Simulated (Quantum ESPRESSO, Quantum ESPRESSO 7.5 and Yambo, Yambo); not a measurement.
# BeTe (F-43m): G0W0 with and without spin-orbit coupling

Aim: spinor G0W0 for BeTe (F-43m) beside the scalar-relativistic result.

Calculated with Quantum ESPRESSO 7.5 and Yambo 5.3.0; PBE and many-body steps on it, plane waves.

**What was measured.**

- Gap 2.7 eV: absolute (indirect, Gamma to X) gap; bulk crystal (quoted from earlier experiment) (quoted in “The band structure of BeTe - a combined experimental and theoretical study”, 1997, arxiv:cond-mat/9712266).

- Gap 2.8 eV: absolute (indirect, Gamma to X) gap, second literature value; film (quoted from earlier experiment) (quoted in “The band structure of BeTe - a combined experimental and theoretical study”, 1997, arxiv:cond-mat/9712266).

### 1. Set-up

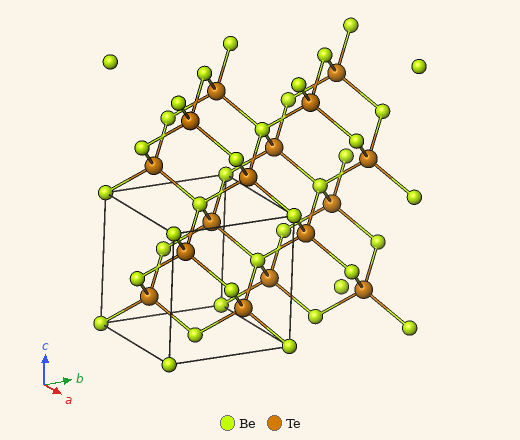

The starting structure, seen slightly off an axis (beryllium green, tellurium orange). 1×2×2 cells are drawn. This picture shows the conventional cell, with its axes. Bonds to atoms that aren't drawn are left out. Some periodic images of atoms are drawn too.

The cell and positions are those that the Materials Project relaxed with its own functionals (PBE, PBE+U or r2SCAN), kept fixed. Spin-orbit coupling is left out unless a step names it.

### 2. Empty states on the mesh, 4×4×4 mesh, 180 bands

This step: Quantum ESPRESSO 7.5; DFT, PBE, plane waves, norm-conserving pseudopotentials.

The sums over transitions need many empty states on a uniform mesh; this step solves for them.

File pw.in:

```
&control
  calculation = 'nscf'
  prefix = 'x'
  outdir = 'o'
  pseudo_dir = 'pseudo'
/
&system
  ibrav = 0
  nat = 2
  ntyp = 2
  ecutwfc = 88.0
  nbnd = 180
  force_symmorphic = .true.
/
&electrons
  conv_thr = 1e-9
  electron_maxstep = 80
  diago_full_acc = .true.
  diago_thr_init = 5e-6
/
ATOMIC_SPECIES
  Be 9.012 Be.upf
  Te 127.6 Te.upf
CELL_PARAMETERS angstrom
  -0.0000000000 2.8314587876 2.8314587876
  2.8314587876 0.0000000000 2.8314587876
  2.8314587876 2.8314587876 0.0000000000
ATOMIC_POSITIONS crystal
  Be 0.0000000000 0.0000000000 0.0000000000
  Te 0.7500000000 0.7500000000 0.7500000000
K_POINTS automatic
  4 4 4 0 0 0
```

Run with:

```sh
OMP_NUM_THREADS=1 mpirun -n 4 pw.x -nk 4 -in pw.in > pw.out
```

Output:

```text
Program PWSCF v.7.5 starts

     This program is part of the open-source Quantum ESPRESSO suite
     for quantum simulation of materials; please cite
         "P. Giannozzi et al., J. Phys.:Condens. Matter 21 395502 (2009);
         "P. Giannozzi et al., J. Phys.:Condens. Matter 29 465901 (2017);
         "P. Giannozzi et al., J. Chem. Phys. 152 154105 (2020);
     in publications or presentations arising from this work. More details at

     Atomic positions and unit cell read from directory:
     o/x.save/

     Message from routine setup:
[...]
68.2968  68.2968  68.9724  68.9724  69.4415  70.2113  70.5064  71.4710
     [... 11 further rows ...]
   127.7937 128.1404 128.1404 128.7466 130.8447 132.3139 132.3569 132.3569
   132.8870 132.8870 133.6582 134.0310

          k = 0.3536 0.0000 0.0000 (  4256 PWs)   bands (ev):

     [... further k-points ...]

     highest occupied, lowest unoccupied level (ev):     8.4384   10.4653

     XML data file, pseudopotentials, collected wavefunctions

=------------------------------------------------------------------------------=
   JOB DONE.
=------------------------------------------------------------------------------=
```

Run time: 14 s. Hardware: 4 MPI ranks of Arm Neoverse V2, shared host; peak memory 0.46 GiB; 55 s of CPU time.

This step gave:

```yaml
gap: 2.027 eV
k_of_the_valence_top: 0, 0, 0
k_of_the_conduction_bottom: 0, -0.5, -0.5
least_direct_gap: 3.645 eV
k_points_computed: 8
lowest_point_of_the_top_converged_band_above_the_valence_top: 120.9357 eV
```

On this mesh the gap is 2.027 eV.

The density comes from a self-consistent run that is not shown.

### 3. Conversion and set-up

This step: Yambo 5.3.0; conversion and set-up on PBE, plane waves, norm-conserving pseudopotentials.

The states are converted to the many-body program's format and the q mesh is built.

Run with:

```sh
(cd o/x.save; p2y > p2y.log; mv SAVE ../..); yambo > setup.log
```

Output:

```text
 Yambo, version 5.3.0

 [02] CORE Variables Setup
 =========================

  [02.01] Unit cells
  ==================

  Cell kind             :  FCC
  Atoms in the cell     :  Be  Te
  number of Be atoms    :  1
  number of Te atoms    :  1

  List of atomic masses
  Mass of Be    :  9.012000
  Mass of Te    :  127.6000

  List of atomic coordinates    : [cc]
  Be1       :  0.000000  0.000000  0.000000  order 1
  Te1       :  8.026022  8.026022  8.026022  order 2

  Alat factors          :  5.350682  5.350682  5.350682 [a.u.]
  Direct lattice volume :  306.3778 [a.u.]
[...]
==========================================

 IBZ Q-points                                      :   8
 BZ  Q-points                                      :   64

 K/Q-points units:
 rlu = crystal or reduced units; cc = cartesian coordinates; iku = interal k-units

 Q [1]          [rlu]:  0.000000  0.000000  0.000000
 Q [2]          [rlu]:  0.54651E-16  0.26895E-16  0.25000
 Q [3]          [rlu]: -0.10930E-15 -0.53790E-16 -0.50000
[...]
Q [7]          [rlu]: -0.91171E-17 -0.50000     -0.50000
 Q [8]          [rlu]:  0.250000 -0.500000 -0.250000

  [03.01] X indexes
  =================

   [03.01.01] Sigma indexes
   ========================

 [06] Game Over & Game summary
```

### 4. Scalar-relativistic

G0W0 replaces the xc potential by the self-energy, built once from these orbitals. Only a window of levels is corrected, while the sums run over the empty bands that the input names.

This step: G0W0 on PBE, plane waves, norm-conserving pseudopotentials.

File gw1.in:

```
HF_and_locXC
gw0
dyson
ppa
em1d
rim_cut
RandQpts= 1000000
RandGvec= 1 RL
EXXRLvcs= 88 Ry
VXCRLvcs= 352 Ry
Chimod= "HARTREE"
% BndsRnXp
 1 | 180 |
%
NGsBlkXp= 17 Ry
% LongDrXp
 1 | 1 | 1 |
%
% GbndRnge
 1 | 180 |
%
DysSolver= "n"
ExtendOut
PPAPntXp= 27.21138 eV
% QPkrange
 1 | 1 | 13 | 16 |
 7 | 7 | 13 | 16 |
%
```

Run with:

```sh
OMP_NUM_THREADS=1 mpirun -n 4 yambo -F gw1.in -J gw1 -C gw1 > gw1.log
```

Output:

```text
 Yambo, version 5.3.0

 [02] CORE Variables Setup
 =========================

  [... cell, symmetries and grids as in the set-up ...]

  [02.05] Energies & Occupations
  ==============================

  [X] === General ===
  [X] Electronic Temperature                        :  0.000000  0.000000 [eV K]
  [X] Bosonic    Temperature                        :  0.000000  0.000000 [eV K]
  [X] Finite Temperature mode                       : no
  [X] El. density                                   :  0.61673E+24 [cm-3]
  [X] Fermi Level                                   :  8.438418 [eV]

  [X] === Gaps and Widths ===
  [X] Conduction Band Min                           :  2.026900 [eV]
  [X] Valence Band Max                              :  0.000000 [eV]
  [X] Filled Bands                                  :  14
  [X] Empty Bands                                   :   15  180
  [X] Direct Gap                                    :  3.644779 [eV]
  [X] Direct Gap localized at k                     :  1
  [X] Indirect Gap                                  :  2.026900 [eV]
  [X] Indirect Gap between kpts                     :   1   7
  [X] Last valence band width                       :  3.120670 [eV]
  [X] 1st conduction band width                     :  3.269928 [eV]

 [03] Transferred momenta grid and indexing
 ==========================================

 IBZ Q-points                                      :   8
 BZ  Q-points                                      :   64

 K/Q-points units:
 rlu = crystal or reduced units; cc = cartesian coordinates; iku = interal k-units

 Q [1]          [rlu]:  0.000000  0.000000  0.000000
 Q [2]          [rlu]:  0.54651E-16  0.26895E-16  0.25000
 Q [3]          [rlu]: -0.10930E-15 -0.53790E-16 -0.50000
 Q [4]          [rlu]:  0.45585E-17  0.25000      0.25000
 Q [5]          [rlu]:  0.71568E-16  0.25000      0.50000
 Q [6]          [rlu]:  0.40755E-16  0.25000     -0.25000
 Q [7]          [rlu]: -0.91171E-17 -0.50000     -0.50000
 Q [8]          [rlu]:  0.250000 -0.500000 -0.250000

 [04] Coloumb potential Random Integration (RIM)
 ===============================================

  [04.01] RIM initialization
  ==========================

  * Diagonal components only detected *

  8 x (sBL volume)        :  0.101203 [a.u.]
  sBZ random points       :  1000000
  Points outside the sBZ  :   7968281
  RL volume               :  0.809622 [a.u.]
  Integrated volume       :  0.812845 [a.u.]

  [04.02] RIM integrals
  =====================

  Gamma point sphere radius             :  0.084531 [a.u.]
  Points outside the sphere             :   800476
  [Int_sBZ(q=0) 1/q^2]*(Vol_sBZ)^(-1/3) =:  7.776341
                                 should be <:  7.795600

  Summary of Coulomb integrals for non-metallic bands |Q|[au] RIM/Bare

  Q [1] 0.100000E-4 0.997530 * Q [2] 0.254239 1.068480
  Q [4] 0.293569 1.066792 * Q [6] 0.415170 1.029814
  Q [5] 0.486830 1.022655 * Q [3] 0.508477 1.020683
  Q [7] 0.587139 1.017590 * Q [8] 0.656441 1.014612

 [05] Dipoles
 ============

  [05.01] Setup: observables and procedures
  =========================================

 [06] Dynamic Dielectric Matrix (PPA)
 ====================================

 [WR./gw1//ndb.pp]---------------------------------------------------------------
  Brillouin Zone Q/K grids (IBZ/BZ)                :    8   64    8   64
  RL vectors                                       :   5209 [WF]
  Coulomb cutoff potential                         : none
  Electronic Temperature                           :  0.000000 [K]
  Bosonic    Temperature                           :  0.000000 [K]
  PPA    diel. fun.  energies                      : Perdew, Burke & Ernzerhof(X)+Perdew, Burke & Ernzerhof(C)
  wavefunctions                                    : Perdew, Burke & Ernzerhof(X)+Perdew, Burke & Ernzerhof(C)
  Global Gauge                                     : length
  X matrix size                                    :   387
  X band range                                     :    1  180
  X e/h energy range                               : -1.000000 -1.000000 [eV]
  X Time ordering                                  : R
  X Hxc Kernel                                     : HARTREE
  X Drude frequency                                :  0.000000  0.000000
  X poles                                          :  100.0000 [o/o]
  RL vectors in the sum                            :   5209
  [r,Vnl] included                                 : yes
  Field direction                                  :  0.577350E-5  0.577350E-5  0.577350E-5
  BZ energy Double Grid                            : no
  BZ energy DbGd points                            : 0
  BZ Q point size factor                           : -1.000000
  X Optical Averaged directions                    : none

 [07] Local Exchange-Correlation + Non-Local Fock
 ================================================

 [VXC] Plane waves :   34327
 [EXS] Plane waves :   4285

 QP @ state[ 1 ] K range:  1  1
 QP @ state[ 1 ] b range:  13  16
 QP @ state[ 2 ] K range:   7   7
 QP @ state[ 2 ] b range:  13  16

 [xc] Functional : Perdew, Burke & Ernzerhof(X)+Perdew, Burke & Ernzerhof(C)
 [xc] LIBXC used to calculate xc functional
  PP Number of Atomic Species                      :  2
  NLCC RL compoments                               :   34327
  PP Number of Atomic Species                      :  2
  NLCC RL compoments                               :   34327

 [xc] E_xc :  -22.86069 [Ha]
      E_xc :  -45.72138 [Ry]

  Local XC kind (lXC) : Perdew, Burke & Ernzerhof(X)+Perdew, Burke & Ernzerhof(C)
  Non-Local XC kind (nlXC) : Hartree-Fock

  Corrections @ K [1] :  [eV]
 <13|nlXC|13> = -15.11881  0.17653E-16 <13|lXC|13> = -13.37049  0.80203E-22
 <14|nlXC|14> = -15.11863  0.43565E-17 <14|lXC|14> = -13.37049  0.14161E-15
 <15|nlXC|15> = -5.917710 -0.29029E-17 <15|lXC|15> = -10.43562  0.47206E-16
 <16|nlXC|16> = -5.917894  0.49395E-18 <16|lXC|16> = -10.43562  0.18882E-15

  Corrections @ K [7] :  [eV]
 <13|nlXC|13> = -14.62231  0.26650E-16 <13|lXC|13> = -11.87648  0.76707E-16
 <14|nlXC|14> = -14.62238 -0.92284E-17 <14|lXC|14> = -11.87648 -0.47203E-16
 <15|nlXC|15> = -5.120957  0.29921E-18 <15|lXC|15> = -8.959032 -0.11793E-16
 <16|nlXC|16> = -5.810336 -0.53086E-18 <16|lXC|16> = -9.791950  0.94287E-16

 [08] Dyson equation: Newton solver
 ==================================

  [08.01] G0W0 (W PPA)
  ====================

  [  GW  ] Bands range     :    1  180
  [GW/PPA] G damping       :  0.100000 [eV]

  QP @ state[ 1 ] K range:  1  1
  QP @ state[ 1 ] b range:  13  16
  QP @ state[ 2 ] K range:   7   7
  QP @ state[ 2 ] b range:  13  16

   Sc/G bands                                       :    1  180
   Sc/G damping                                     :  0.100000 ev
   Sc bands terminator                              : no
   Sx RL components                                 :   4285

   QP @ state[ 1 ] K range                          :  1  1
   QP @ state[ 1 ] b range                          :  13  16
   QP @ state[ 2 ] K range                          :   7   7
   QP @ state[ 2 ] b range                          :  13  16
   GF energies kind                                 : Perdew, Burke & Ernzerhof(X)+Perdew, Burke & Ernzerhof(C)
   GF WF`s kind                                     : Perdew, Burke & Ernzerhof(X)+Perdew, Burke & Ernzerhof(C)
   Xs energies kind                                 : Perdew, Burke & Ernzerhof(X)+Perdew, Burke & Ernzerhof(C)
   Xs WF`s kind                                     : Perdew, Burke & Ernzerhof(X)+Perdew, Burke & Ernzerhof(C)

 [11] Game Over & Game summary
```

Numbers from this step:

```
G0W0 gap on the points computed              : 2.868 eV
starting gap on the mesh                     : 2.027 eV
k of the valence top                         : 0, 0, 0
k of the conduction bottom                   : 0, -0.5, -0.5
least direct G0W0 gap on the computed points : 4.727 eV
Z at the valence top                         : 0.8047
Z at the conduction bottom                   : 0.8172
```

The gap on the mesh goes from 2.03 eV to 2.87 eV, a correction of +0.84 eV.

### 5. Empty states on the mesh, 4×4×4 mesh, 360 bands

This step: Quantum ESPRESSO 7.5; DFT, PBE with spin-orbit coupling, plane waves, norm-conserving pseudopotentials.

pw.in: that of step 2 with these lines changed.

```diff
@@ -11,4 +11,6 @@
   ecutwfc = 88.0
-  nbnd = 180
+  nbnd = 360
   force_symmorphic = .true.
+  noncolin = .true.
+  lspinorb = .true.
 /
```

Run with:

```sh
OMP_NUM_THREADS=1 mpirun -n 4 pw.x -nk 4 -in pw.in > pw.out
```

Output:

```text
[banner, memory and clock lines left out]
Program PWSCF v.7.5 starts

     Atomic positions and unit cell read from directory:
     o/x.save/

     Message from routine setup:
     using ibrav=0 with symmetry is DISCOURAGED, use correct ibrav instead

     G-vector sticks info

     bravais-lattice index     =            0
     lattice parameter (alat)  =       7.5670  a.u.
     unit-cell volume          =     306.3778 (a.u.)^3
     number of atoms/cell      =            2
     number of atomic types    =            2
     number of electrons       =        28.00
[...]
[... 33 further rows ...]
[...]
k =-0.3536-0.3536 0.3536 (  4314 PWs)   bands (ev):

  -150.2883-150.2883-107.1048-107.1048 -97.3969 -97.3969 -97.3969 -97.3969
[...]
[... 33 further rows ...]
   132.0162 132.0162 132.4682 132.4682 132.4787 132.4787 133.1203 133.1203
   133.1617 133.1617 135.1384 135.1384 135.4491 135.4491 136.8267 136.8267

          k = 0.3536 0.0000 0.0000 (  4256 PWs)   bands (ev):

     [... further k-points ...]

     highest occupied, lowest unoccupied level (ev):     8.7377   10.4720

     XML data file, pseudopotentials, collected wavefunctions
```

Elapsed: 74 s, on 4 MPI ranks; peak memory 1.3 GiB; 4.9 min of CPU time.

This step gave:

* gap: 1.734 eV
* k of the valence top: 0, 0, 0
* k of the conduction bottom: 0, -0.5, -0.5
* least direct gap: 3.320 eV
* k points computed: 8
* lowest point of the top converged band, above the valence top: 121.5123 eV

On this mesh the gap is 1.734 eV.

The density comes from a self-consistent run that is not shown, made with spin-orbit coupling and fully relativistic files.

(Part 1 of 2 ends here.)

[Paths, hosts, dates, memory and timing lines, banners, echoed tables and standing remarks are left out of the program output.]

[Logs are printed without paths, hosts, clocks, repeated set-up lines and the standing remarks that a program may print on its own settings, such as how far it seeks lower states.]

[Runs of the session that timed out or met a known fault of the program may be left out.]

[Hosts, paths, dates, database ids (printed as entryN), source tags and the programs' standing remarks are cut or masked in the printed files.]
